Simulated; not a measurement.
**ZnCuF2: from a guess to a relaxed structure**

Where does this trial cell of ZnCuF2 go when cell and atoms are let free?

Method: DFT PBE, scalar-relativistic, plane waves, PAW.

## Step 1: The system as given

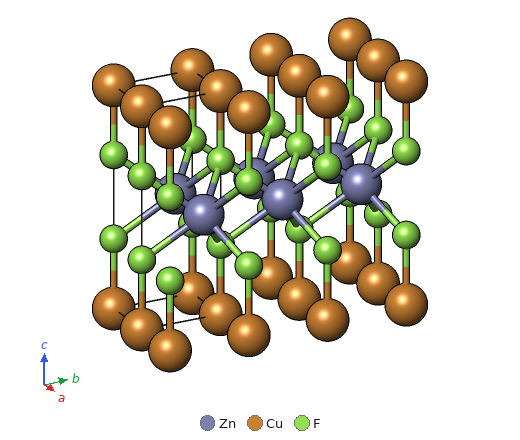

Start, viewed slightly off an axis; zinc blue, copper orange, fluorine green. 2×3×1 cells are drawn. Atoms on the faces are drawn again on the opposite ones.

Structure file:

```
Zn Cu F
1.0
     2.85059    0.00000    0.00000
    -1.42529    2.46868    0.00000
     0.00000    0.00000    5.85283
Zn Cu F
1 1 2
Direct
  0.33333 0.66667 0.50000
  0.00000 0.00000 0.00000
  0.00000 0.00000 0.68794
  0.00000 0.00000 0.31206
```

The cell is invented: Zn between sheets of the CuF2 type, stage 1 (P-6m2, No. 187). Lengths come from tabulated atomic sizes and are only a guess.

## Step 2: A first look at the guess

input.yaml

```yaml
crystal:
  lattice:
    - [2.85058985, 0.0, 0.0]
    - [-1.42529492, 2.46868322, 0.0]
    - [0.0, 0.0, 5.85283395]
  atoms:
    - { symbol: Zn, position: [0.33333333, 0.66666667, 0.5] }
    - { symbol: Cu, position: [0.0, 0.0, 0.0], spin: 1.0 }
    - { symbol: F, position: [0.0, 0.0, 0.68794314] }
    - { symbol: F, position: [0.0, 0.0, 0.31205686] }
basis:
  ecutwfc: 420
kpoints:
  mp_grid: { grid: [6, 6, 4] }
hamiltonian:
  xc: pbe
scf:
  occupations: { method: gaussian, width: 0.1 }
  lower_state_search: "off"
output:
  forces: true
  stress: true
  eigenvalues: true
  populations: true
magnetization:
  spin_polarized: true
```

Started as:

```bash
dft run input.yaml --threads 1 --pin off --max-ram 2560MiB --backend cpu --events-out ev --progress --plain --runs-dir out
```

Output (excerpt; [...] marks lines left out):

```text
[...]
SCF converged after 18 iterations
Magnetization: 0.0000 μB (22.5000 up, 22.5000 down)
Absolute magnetization: 0.0000 μB (∫|ρ↑−ρ↓|, with the PAW one-centre terms)
Spin contamination: 0.0000 ħ² per cell (⟨S²⟩ above its minimum at these occupations)
Per-site moments (μB) at R_I (Å): [(7.714595324601145e-9, 0.816564646004179), (-7.992541788348819e-8, 0.7533970061220886), (3.978939596025816e-7, 0.7533970061220886), (3.9789395999846697e-7, 0.7533970061220887)]
Free energy (F): -11557.982819 eV
[...]
E sigma→0 (E₀):  -11557.981455 eV
Entropy (-TS):   -0.002728 eV (-0.682 meV/atom)
Fermi energy:    13.812208 eV
[...]
--- Forces (eV/Å), atoms counted from 1 ---
  atom   1  Zn     0.00000000    -0.00000000     0.00000000
  atom   2  Cu     0.00000000     0.00000000     0.00000000
  atom   3  F      0.00000000    -0.00000000     0.65392139
  atom   4  F      0.00000000     0.00000000    -0.65392139
[...]
--- Stress (GPa, compression-positive) ---
       32.749384       0.000000       0.000000
        0.000000      32.749384       0.000000
        0.000000       0.000000      79.715416
  P = ⅓ Tr σ = 48.4047 GPa (484.047 kbar)
--- Band table (eV; the first three rows and the last of 42) ---
[... band rows left out ...]
[...]
--- Löwdin populations: 4 sites ---
  site symbol       q [e]    m [muB]
     0     Zn     10.7130    -0.0000
     1     Cu     18.6961     0.0000
     2      F      7.6785     0.0000
     3      F      7.6785     0.0000
  spilling = 0.005195 (of n_electrons = 45.000000)
```

Run time: 20 s. Hardware: 1 thread of Intel Xeon at 2.50GHz (Skylake/Cascade Lake), shared host; peak memory 0.35 GiB.

By site:

```csv
atom,Löwdin electrons
Zn1,10.71
Cu2,18.70
F3,7.68
F4,7.68
```

The Löwdin counts miss 0.23 of the 45 electrons, which the atomic orbitals do not span, so they are no charges.

Read-out: pressure 48.4 GPa, largest force 0.65 eV/Å, gap on this mesh none (metal). A cheap, loose relaxation comes first.

(Continued in part 2 of 4.)
